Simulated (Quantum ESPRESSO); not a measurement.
## Collinear magnetic orders of BaCo2As2 with Quantum ESPRESSO

Aim: find out which collinear order of BaCo2As2 costs least.

Calculated with Quantum ESPRESSO 7.5; LDA; plane waves with GBRV 1.5 LDA potentials, no spin-orbit coupling.

### 1. Set-up

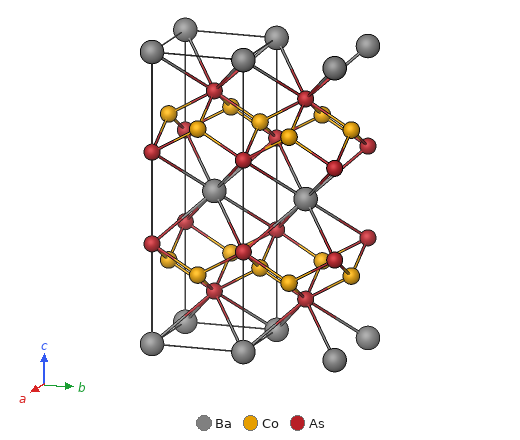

Start, viewed slightly off an axis; barium grey, cobalt orange, arsenic red. 1×2×1 cells are drawn. This picture shows the conventional cell, with its axes. Some periodic images of atoms are drawn too.

The cell comes from Materials Project 2023-11-01, a database of computed structures, and need not be the stable phase.

### 2. Run 1 (ferro ++)

The signs are those of the starting moments on the seeded atoms, the atoms that are given a moment.

pw.in reads:

```
&CONTROL
  calculation = 'scf'
  prefix = 'pwscf'
  outdir = './tmp'
  pseudo_dir = './pseudo'
  disk_io = 'nowf'
/
&SYSTEM
  ibrav = 0
  celldm(1) = 8
  nat = 5
  ntyp = 3
  ecutwfc = 40
  ecutrho = 280
  nbnd = 39
  occupations = 'smearing'
  smearing = 'fd'
  degauss = 0.00734986
  nspin = 2
  starting_magnetization(1) = 0
  starting_magnetization(2) = 0.1176
  starting_magnetization(3) = 0
/
&ELECTRONS
  conv_thr = 1d-08
  electron_maxstep = 150
  mixing_beta = 0.3
/
ATOMIC_SPECIES
Ba    137.3270 ba_lda_v1.uspp.F.UPF
Co     58.9332 co_lda_v1.2.uspp.F.UPF
As     74.9216 as_lda_v1.uspp.F.UPF
CELL_PARAMETERS alat
  -0.4726601509553    0.4726601509553    1.4634997264498
   0.4726601509553   -0.4726601509553    1.4634997264498
   0.4726601509553    0.4726601509553   -1.4634997264498
ATOMIC_POSITIONS crystal
Ba      0.0000000000    0.0000000000    0.0000000000
Co      0.7500000000    0.2500000000    0.5000000000
Co      0.2500000000    0.7500000000    0.5000000000
As      0.6570818800    0.6570818800    0.0000000000
As      0.3429181200    0.3429181200    0.0000000000
K_POINTS automatic
10 10 10 0 0 0
```

On the command line:

```bash
$ OMP_NUM_THREADS=1 mpirun -n 4 pw.x -nk 4 -in pw.in > pw.out
```

The program printed:

```text
Program PWSCF v.7.5 starts

     Message from routine setup:
     using ibrav=0 with symmetry is DISCOURAGED, use correct ibrav instead

     K-points division:     npool     =       4
     Subspace diagonalization in iterative solution of the eigenvalue problem:

     G-vector sticks info
     --------------------
     sticks:   dense  smooth     PW     G-vecs:    dense   smooth      PW
     Sum        2791    1583    561                53007    22875    4781

     Using Slab Decomposition

     bravais-lattice index     =            0
     lattice parameter (alat)  =       8.0000  a.u.
     unit-cell volume          =     669.6079 (a.u.)^3
     number of atoms/cell      =            5
     number of atomic types    =            3
     number of electrons       =        54.00
     number of Kohn-Sham states=           39
     kinetic-energy cutoff     =      40.0000  Ry
     charge density cutoff     =     280.0000  Ry
     scf convergence threshold =      1.0E-08
     mixing beta               =       0.3000
     number of iterations used =            8  plain     mixing
     Exchange-correlation= SLA  PZ   NOGX NOGC
                           (   1   1   0   0   0   0   0)

     celldm(1)=   8.000000  celldm(2)=   0.000000  celldm(3)=   0.000000
     celldm(4)=   0.000000  celldm(5)=   0.000000  celldm(6)=   0.000000

     crystal axes: (cart. coord. in units of alat)
               a(1) = (  -0.472660   0.472660   1.463500 )
               a(2) = (   0.472660  -0.472660   1.463500 )
               a(3) = (   0.472660   0.472660  -1.463500 )

     reciprocal axes: (cart. coord. in units 2 pi/alat)
               b(1) = ( -0.000000  1.057843  0.341647 )
               b(2) = (  1.057843 -0.000000  0.341647 )
               b(3) = (  1.057843  1.057843  0.000000 )

     PseudoPot. # 1 for Ba read from file:
     ba_lda_v1.uspp.F.UPF
     Pseudo is Ultrasoft + core correction, Zval = 10.0
     Generated by new atomic code, or converted to UPF format
     Using radial grid of  907 points,  7 beta functions with:
                l(1) =   0
                l(2) =   0
                l(3) =   1
                l(4) =   1
                l(5) =   2
                l(6) =   2
                l(7) =   3
     Q(r) pseudized with  6 coefficients,  rinner =    1.700   1.700   1.700
                                                       1.700   1.700   1.700
                                                       1.700

     PseudoPot. # 2 for Co read from file:
     co_lda_v1.2.uspp.F.UPF
     Pseudo is Ultrasoft + core correction, Zval = 17.0
     Generated by new atomic code, or converted to UPF format
     Using radial grid of  863 points,  6 beta functions with:
                l(1) =   0
                l(2) =   0
                l(3) =   1
                l(4) =   1
                l(5) =   2
                l(6) =   2
     Q(r) pseudized with  8 coefficients,  rinner =    1.200   1.200   1.200
                                                       1.200   1.200

     PseudoPot. # 3 for As read from file:
     as_lda_v1.uspp.F.UPF
     Pseudo is Ultrasoft + core correction, Zval =  5.0
     Generated by new atomic code, or converted to UPF format
     Using radial grid of  875 points,  6 beta functions with:
                l(1) =   0
                l(2) =   0
                l(3) =   1
                l(4) =   1
                l(5) =   2
                l(6) =   2
     Q(r) pseudized with  8 coefficients,  rinner =    1.300   1.300   1.300
                                                       1.300   1.300

     atomic species   valence    mass     pseudopotential
     Ba               10.00   137.32700     Ba( 1.00)
     Co               17.00    58.93320     Co( 1.00)
     As                5.00    74.92160     As( 1.00)

     Starting magnetic structure
     atomic species   magnetization
     Ba              0.000
     Co              0.118
     As              0.000

     16 Sym. Ops., with inversion, found

   Cartesian axes

     site n.     atom                  positions (alat units)
         1        Ba     tau(   1) = (   0.0000000   0.0000000   0.0000000  )
         2        Co     tau(   2) = (   0.0000000   0.4726602   0.7317499  )
         3        Co     tau(   3) = (   0.4726602   0.0000000   0.7317499  )
         4        As     tau(   4) = (  -0.0000000   0.0000000   1.9232783  )
         5        As     tau(   5) = (   0.0000000   0.0000000   1.0037211  )

     number of k points=   102  Fermi-Dirac smearing, width (Ry)=  0.0073

     Number of k-points >= 100: set verbosity='high' to print them.

     Dense  grid:    53007 G-vectors     FFT dimensions: (  72,  72,  72)

     Smooth grid:    22875 G-vectors     FFT dimensions: (  54,  54,  54)

     Check: negative core charge=   -0.000011
     Generating pointlists ...
     new r_m :   0.3347 (alat units)  2.6773 (a.u.) for type    1
     new r_m :   0.2249 (alat units)  1.7996 (a.u.) for type    2
     new r_m :   0.2249 (alat units)  1.7996 (a.u.) for type    3

     Initial potential from superposition of free atoms

     starting charge      51.9869, renormalised to      54.0000

     negative rho (up, down):  5.090E-02 5.090E-02
     Starting wfcs are   47 randomized atomic wfcs

     Self-consistent Calculation

     iteration #  1     ecut=    40.00 Ry     beta= 0.30
     Davidson diagonalization with overlap
     ethr =  1.00E-02,  avg # of iterations =  3.9

     negative rho (up, down):  4.696E-02 4.656E-02

     total energy              =    -738.74338105 Ry
     estimated scf accuracy    <      21.42162584 Ry

     total magnetization       =     2.13 Bohr mag/cell
     absolute magnetization    =     2.83 Bohr mag/cell

     iteration #  2     ecut=    40.00 Ry     beta= 0.30
     Davidson diagonalization with overlap
     ethr =  1.00E-02,  avg # of iterations =  3.0

     negative rho (up, down):  4.629E-02 4.593E-02

     total energy              =    -745.84074586 Ry
     estimated scf accuracy    <      30.72190366 Ry

     total magnetization       =     0.17 Bohr mag/cell
     absolute magnetization    =     0.25 Bohr mag/cell

     iteration #  3     ecut=    40.00 Ry     beta= 0.30
     Davidson diagonalization with overlap
     ethr =  1.00E-02,  avg # of iterations =  2.0

     negative rho (up, down):  4.582E-02 4.555E-02

     total energy              =    -746.12766325 Ry
     estimated scf accuracy    <       4.67854929 Ry

     total magnetization       =     0.55 Bohr mag/cell
     absolute magnetization    =     0.85 Bohr mag/cell

     [... further iterations left out ...]

     iteration # 15     ecut=    40.00 Ry     beta= 0.30
     Davidson diagonalization with overlap
     ethr =  3.92E-08,  avg # of iterations =  2.3

     negative rho (up, down):  4.425E-02 4.437E-02

     total energy              =    -746.88222477 Ry
     estimated scf accuracy    <       0.00001381 Ry

     total magnetization       =     0.77 Bohr mag/cell
     absolute magnetization    =     0.82 Bohr mag/cell

     iteration # 16     ecut=    40.00 Ry     beta= 0.30
     Davidson diagonalization with overlap
     ethr =  2.56E-08,  avg # of iterations =  1.8

     negative rho (up, down):  4.426E-02 4.437E-02

     total energy              =    -746.88223000 Ry
     estimated scf accuracy    <       0.00000063 Ry

     total magnetization       =     0.75 Bohr mag/cell
     absolute magnetization    =     0.80 Bohr mag/cell

     iteration # 17     ecut=    40.00 Ry     beta= 0.30
     Davidson diagonalization with overlap
     ethr =  1.17E-09,  avg # of iterations =  5.0

     negative rho (up, down):  4.426E-02 4.437E-02

     total energy              =    -746.88223074 Ry
     estimated scf accuracy    <       0.00000007 Ry

     total magnetization       =     0.74 Bohr mag/cell
     absolute magnetization    =     0.80 Bohr mag/cell

     iteration # 18     ecut=    40.00 Ry     beta= 0.30
     Davidson diagonalization with overlap
     ethr =  1.25E-10,  avg # of iterations =  2.9

     negative rho (up, down):  4.425E-02 4.437E-02

     Magnetic moment per site  (integrated on atomic sphere of radius R)
     atom   1 (R=0.335)  charge=  7.9632  magn=  0.0094
     atom   2 (R=0.225)  charge= 15.2735  magn=  0.3578
     atom   3 (R=0.225)  charge= 15.2735  magn=  0.3578
     atom   4 (R=0.225)  charge=  2.4061  magn= -0.0018
     atom   5 (R=0.225)  charge=  2.4061  magn= -0.0018

     End of self-consistent calculation

     Number of k-points >= 100: set verbosity='high' to print the bands.

     the Fermi energy is    11.0722 ev

!    total energy              =    -746.88223085 Ry
     estimated scf accuracy    <          8.6E-09 Ry
     smearing contrib. (-TS)   =      -0.01081485 Ry
     internal energy E=F+TS    =    -746.87141600 Ry

     The total energy is F=E-TS. E is the sum of the following terms:
     one-electron contribution =    -602.83472474 Ry
     hartree contribution      =     325.64918707 Ry
     xc contribution           =    -154.74325812 Ry
     ewald contribution        =    -314.94262020 Ry

     total magnetization       =     0.74 Bohr mag/cell
     absolute magnetization    =     0.79 Bohr mag/cell

     convergence has been achieved in  18 iterations

=------------------------------------------------------------------------------=
   JOB DONE.
=------------------------------------------------------------------------------=
```

Run time: 6.7 min. Hardware: 4 MPI ranks of Arm Neoverse V2, shared host; peak memory 1.1 GiB; 27 min of CPU time.

Spin moment in the atom's sphere by atom:

```csv
atom,spin moment in the atom's sphere (μB)
Ba1,0.009
Co2,0.358
Co3,0.358
As4,-0.002
As5,-0.002
```

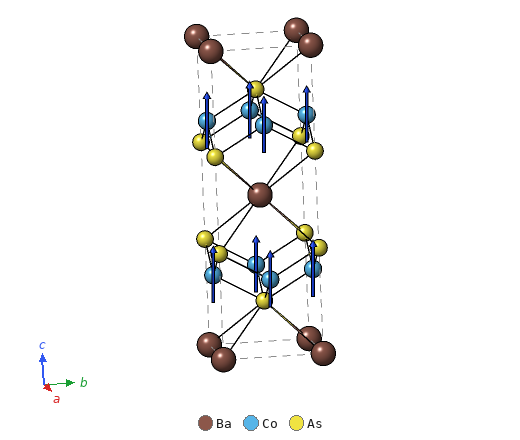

Spin moment in the atom's sphere as arrows, the longest 0.358 μB. Up and down stand for the sign. Arrows give size and sign along the axis of quantisation, drawn up and down the page. Some periodic images of atoms are drawn too.

Read from the output:

| Quantity | Value |
| --- | --- |
| smearing term TS | 0.1471 eV |
| magnetization | 0.742 μB |
| absolute magnetization | 0.794 μB |
| final state | ferromagnetic |

### 3. Run 2, typed as antiferro q=(0,1/2,0) +−+−

This order needs a doubled cell of 10 atoms. The wavevector q is in fractions of the reciprocal vectors of the crystal's primitive cell, as the cells of these inputs are built from it; moments change sign between cells as cos(2π q·R).

pw.in reads:

```
&CONTROL
  calculation = 'scf'
  prefix = 'pwscf'
  outdir = './tmp'
  pseudo_dir = './pseudo'
  disk_io = 'nowf'
/
&SYSTEM
  ibrav = 0
  celldm(1) = 8
  nat = 10
  ntyp = 4
  ecutwfc = 40
  ecutrho = 280
  nbnd = 69
  occupations = 'smearing'
  smearing = 'fd'
  degauss = 0.00734986
  nspin = 2
  starting_magnetization(1) = 0
  starting_magnetization(2) = 0.1176
  starting_magnetization(3) = -0.1176
  starting_magnetization(4) = 0
/
&ELECTRONS
  conv_thr = 2d-08
  electron_maxstep = 150
  mixing_beta = 0.3
/
ATOMIC_SPECIES
Ba    137.3270 ba_lda_v1.uspp.F.UPF
Co1    58.9332 co_lda_v1.2.uspp.F.UPF
Co2    58.9332 co_lda_v1.2.uspp.F.UPF
As     74.9216 as_lda_v1.uspp.F.UPF
CELL_PARAMETERS alat
  -0.4726601509553    0.4726601509553    1.4634997264498
   0.9453203019105   -0.9453203019105    2.9269994528996
   0.4726601509553    0.4726601509553   -1.4634997264498
ATOMIC_POSITIONS crystal
Ba      0.0000000000    0.0000000000    0.0000000000
Ba      0.0000000000    0.5000000000    0.0000000000
Co1     0.7500000000    0.1250000000    0.5000000000
Co2     0.7500000000    0.6250000000    0.5000000000
Co1     0.2500000000    0.3750000000    0.5000000000
Co2     0.2500000000    0.8750000000    0.5000000000
As      0.6570818800    0.3285409400    0.0000000000
As      0.6570818800    0.8285409400    0.0000000000
As      0.3429181200    0.1714590600    0.0000000000
As      0.3429181200    0.6714590600    0.0000000000
K_POINTS automatic
10 5 10 0 0 0
```

The program printed:

```text
     [... lines left out ...]
Program PWSCF v.7.5 starts
     [... lines left out ...]
     number of atoms/cell      =           10
     [... lines left out ...]
     number of electrons       =       108.00
     number of Kohn-Sham states=           69
     kinetic-energy cutoff     =      40.0000  Ry
     charge density cutoff     =     280.0000  Ry
     scf convergence threshold =      2.0E-08
     [... lines left out ...]
      4 Sym. Ops., with inversion, found ( 2 have fractional translation)
     [... lines left out ...]
     number of k points=   141  Fermi-Dirac smearing, width (Ry)=  0.0073
     [... lines left out ...]
     iteration # 18     ecut=    40.00 Ry     beta= 0.30
     [... lines left out ...]
[key lines of the parts left out:]
total energy              =   -1493.76386909 Ry
total magnetization       =    -0.00 Bohr mag/cell
```

Run time: 37 min. Hardware: 4 MPI ranks; peak memory 3 GiB.

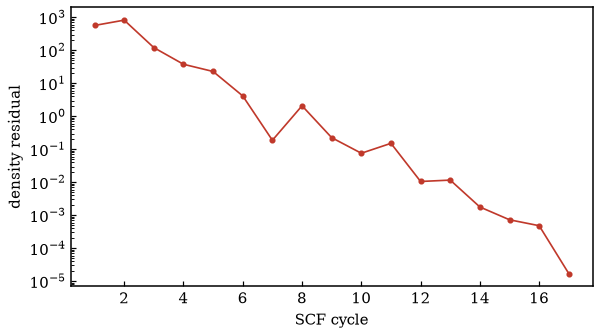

Residual by cycle in this run.

The run was cut off at its time limit.

After 17 cycles the residual stands at 1.7e-5.

### 4. Run 3 (antiferro q=(1/2,1/2,1/2) +−−+)

This order needs a doubled cell of 10 atoms.

pw.in reads:

```
&CONTROL
  calculation = 'scf'
  prefix = 'pwscf'
  outdir = './tmp'
  pseudo_dir = './pseudo'
  disk_io = 'nowf'
/
&SYSTEM
  ibrav = 0
  celldm(1) = 8
  nat = 10
  ntyp = 4
  ecutwfc = 40
  ecutrho = 280
  nbnd = 69
  occupations = 'smearing'
  smearing = 'fd'
  degauss = 0.00734986
  nspin = 2
  starting_magnetization(1) = 0
  starting_magnetization(2) = 0.1176
  starting_magnetization(3) = -0.1176
  starting_magnetization(4) = 0
/
&ELECTRONS
  conv_thr = 2d-08
  electron_maxstep = 150
  mixing_beta = 0.3
/
ATOMIC_SPECIES
Ba    137.3270 ba_lda_v1.uspp.F.UPF
Co1    58.9332 co_lda_v1.2.uspp.F.UPF
Co2    58.9332 co_lda_v1.2.uspp.F.UPF
As     74.9216 as_lda_v1.uspp.F.UPF
CELL_PARAMETERS alat
  -0.9453203019105    0.9453203019105    2.9269994528996
   0.0000000000000    0.0000000000000    2.9269994528996
   0.0000000000000    0.9453203019105    0.0000000000000
ATOMIC_POSITIONS crystal
Ba      0.0000000000    0.0000000000    0.0000000000
Ba      0.5000000000    0.0000000000    0.0000000000
Co1     0.0000000000    0.2500000000    0.5000000000
Co2     0.5000000000    0.2500000000    0.5000000000
Co2     0.5000000000    0.7500000000    0.5000000000
Co1     0.0000000000    0.7500000000    0.5000000000
As      0.0000000000    0.6570818800    0.0000000000
As      0.5000000000    0.6570818800    0.0000000000
As      0.0000000000    0.3429181200    0.0000000000
As      0.5000000000    0.3429181200    0.0000000000
K_POINTS automatic
5 10 10 0 0 0
```

The program printed:

```text
     [... lines left out ...]
Program PWSCF v.7.5 starts
     [... lines left out ...]
     number of atoms/cell      =           10
     [... lines left out ...]
     number of electrons       =       108.00
     number of Kohn-Sham states=           69
     kinetic-energy cutoff     =      40.0000  Ry
     charge density cutoff     =     280.0000  Ry
     scf convergence threshold =      2.0E-08
     [... lines left out ...]
     16 Sym. Ops., with inversion, found ( 8 have fractional translation)
     [... lines left out ...]
     number of k points=    63  Fermi-Dirac smearing, width (Ry)=  0.0073
     [... lines left out ...]
     iteration # 26     ecut=    40.00 Ry     beta= 0.30
     [... lines left out ...]
     Magnetic moment per site  (integrated on atomic sphere of radius R)
     atom   1 (R=0.335)  charge=  7.9633  magn= -0.0000
     atom   2 (R=0.335)  charge=  7.9633  magn= -0.0000
     atom   3 (R=0.225)  charge= 15.2752  magn= -0.0008
     atom   4 (R=0.225)  charge= 15.2752  magn= -0.0004
     atom   5 (R=0.225)  charge= 15.2752  magn= -0.0004
     atom   6 (R=0.225)  charge= 15.2752  magn= -0.0008
     atom   7 (R=0.225)  charge=  2.4054  magn=  0.0000
     atom   8 (R=0.225)  charge=  2.4054  magn=  0.0000
     atom   9 (R=0.225)  charge=  2.4054  magn=  0.0000
     atom  10 (R=0.225)  charge=  2.4054  magn=  0.0000
     [... lines left out ...]
     the Fermi energy is    11.0807 ev
!    total energy              =   -1493.76387413 Ry
     estimated scf accuracy    <          9.0E-09 Ry
     smearing contrib. (-TS)   =      -0.02537076 Ry
     [... lines left out ...]
     total magnetization       =    -0.00 Bohr mag/cell
     absolute magnetization    =     0.00 Bohr mag/cell
     convergence has been achieved in  26 iterations
```

Run time: 22 min. Hardware: 4 MPI ranks; peak memory 2.1 GiB.

Spin moment in the atom's sphere by atom:

```csv
atom,spin moment in the atom's sphere (μB)
Ba1,0.0000
Ba2,0.0000
Co3,-0.0008
Co4,-0.0004
Co5,-0.0004
Co6,-0.0008
As7,0.0000
As8,0.0000
As9,0.0000
As10,0.0000
```

Read from the output:

```
smearing term TS       : 0.3452 eV
magnetization          : 0 μB
absolute magnetization : 0 μB
final state            : non-magnetic
```

### 5. Run 4, typed as no spin polarisation

pw.in reads:

```
&CONTROL
  calculation = 'scf'
  prefix = 'pwscf'
  outdir = './tmp'
  pseudo_dir = './pseudo'
  disk_io = 'nowf'
/
&SYSTEM
  ibrav = 0
  celldm(1) = 8
  nat = 5
  ntyp = 3
  ecutwfc = 40
  ecutrho = 280
  nbnd = 37
  occupations = 'smearing'
  smearing = 'fd'
  degauss = 0.00734986
/
&ELECTRONS
  conv_thr = 1d-08
  electron_maxstep = 150
  mixing_beta = 0.3
/
ATOMIC_SPECIES
Ba    137.3270 ba_lda_v1.uspp.F.UPF
Co     58.9332 co_lda_v1.2.uspp.F.UPF
As     74.9216 as_lda_v1.uspp.F.UPF
CELL_PARAMETERS alat
  -0.4726601509553    0.4726601509553    1.4634997264498
   0.4726601509553   -0.4726601509553    1.4634997264498
   0.4726601509553    0.4726601509553   -1.4634997264498
ATOMIC_POSITIONS crystal
Ba      0.0000000000    0.0000000000    0.0000000000
Co      0.7500000000    0.2500000000    0.5000000000
Co      0.2500000000    0.7500000000    0.5000000000
As      0.6570818800    0.6570818800    0.0000000000
As      0.3429181200    0.3429181200    0.0000000000
K_POINTS automatic
10 10 10 0 0 0
```

The program printed:

```text
     [... lines left out ...]
Program PWSCF v.7.5 starts
     [... lines left out ...]
     number of atoms/cell      =            5
     [... lines left out ...]
     number of electrons       =        54.00
     number of Kohn-Sham states=           37
     kinetic-energy cutoff     =      40.0000  Ry
     charge density cutoff     =     280.0000  Ry
     scf convergence threshold =      1.0E-08
     [... lines left out ...]
     16 Sym. Ops., with inversion, found
     [... lines left out ...]
     number of k points=   102  Fermi-Dirac smearing, width (Ry)=  0.0073
     [... lines left out ...]
     iteration # 18     ecut=    40.00 Ry     beta= 0.30
     [... lines left out ...]
     the Fermi energy is    11.0807 ev
!    total energy              =    -746.88193625 Ry
     estimated scf accuracy    <          7.1E-09 Ry
     smearing contrib. (-TS)   =      -0.01268523 Ry
     [... lines left out ...]
     convergence has been achieved in  18 iterations
```

The job ended after 3.4 min (4 MPI ranks; peak memory 0.69 GiB; 13 min of CPU time).

Read from the output:

```
smearing term TS : 0.1726 eV
final state      : non-magnetic (no spin polarisation)
```

### 6. The states side by side

An order is kept where moments of 0.15 μB or more survive with the typed signs; meshes match where a doubled cell samples the same k points as the first cell.

Orders:

```csv
start,final state,typed order kept,energy over the lowest (meV a seeded atom),largest site moment (μB),net moment (μB a cell of the first run),mesh matched,CPU time (s)
ferro ++,ferromagnetic,yes,0,0.3578,0.742,yes,1603
"antiferro q=(1/2,1/2,1/2) +--+",non-magnetic,no,1.999,8.08e-4,0.00129,yes,5258
no spin polarisation,non-magnetic,-,2.004,0,0,yes,805.7
```

[end of part 1 of 2]

[Logs and program files are shortened in this print: banners, set-up blocks, solver, clock and traceback lines can be left out without a mark of their own.]

[Logs are printed without paths, hosts, clocks, repeated set-up lines and the standing remarks that a program may print on its own settings, such as how far it seeks lower states.]

[Hosts, paths, dates, database ids (printed as entryN), source tags and the programs' standing remarks are cut or masked in the printed files.]

[Where a cell is said to come from a database of computed structures, the database is the Materials Project.]
